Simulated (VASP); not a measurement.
# How the atoms sit in NaCoO₂

NaCoO₂ in the trigonal space group R3̄m, with a = 2.928 Å and c = 15.595 Å. This is the relaxed structure, by PBE in VASP.

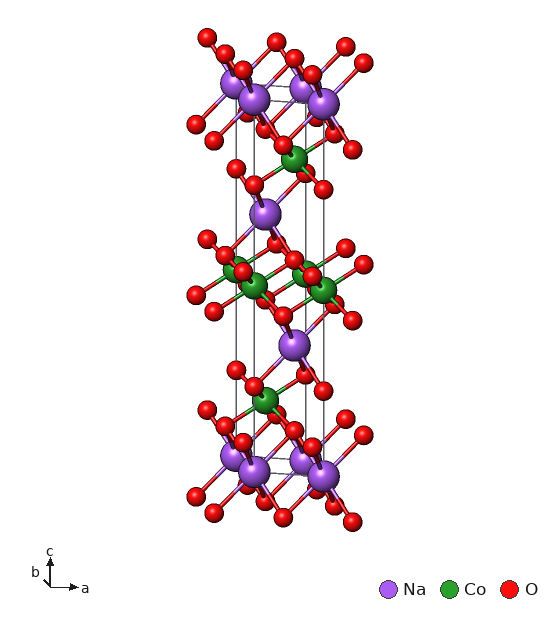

The frame is the conventional cell. Atoms beyond the cell are drawn where they complete the neighbours of those inside.

**How many O atoms surround each Na, and how far away?** Six O, 2.34 Å away.

**How many O atoms surround each Co, and how are they arranged?** Six O, at the corners of a distorted octahedron, 1.95 Å away.

The run (VASP, cell relaxation, PBE, spin-polarised, NaCoO2, 8 atoms, k-mesh 8×8×4, cutoff 520 eV) took 11 min on 8 MPI ranks of Intel Xeon 6975P-C (Granite Rapids), shared host.
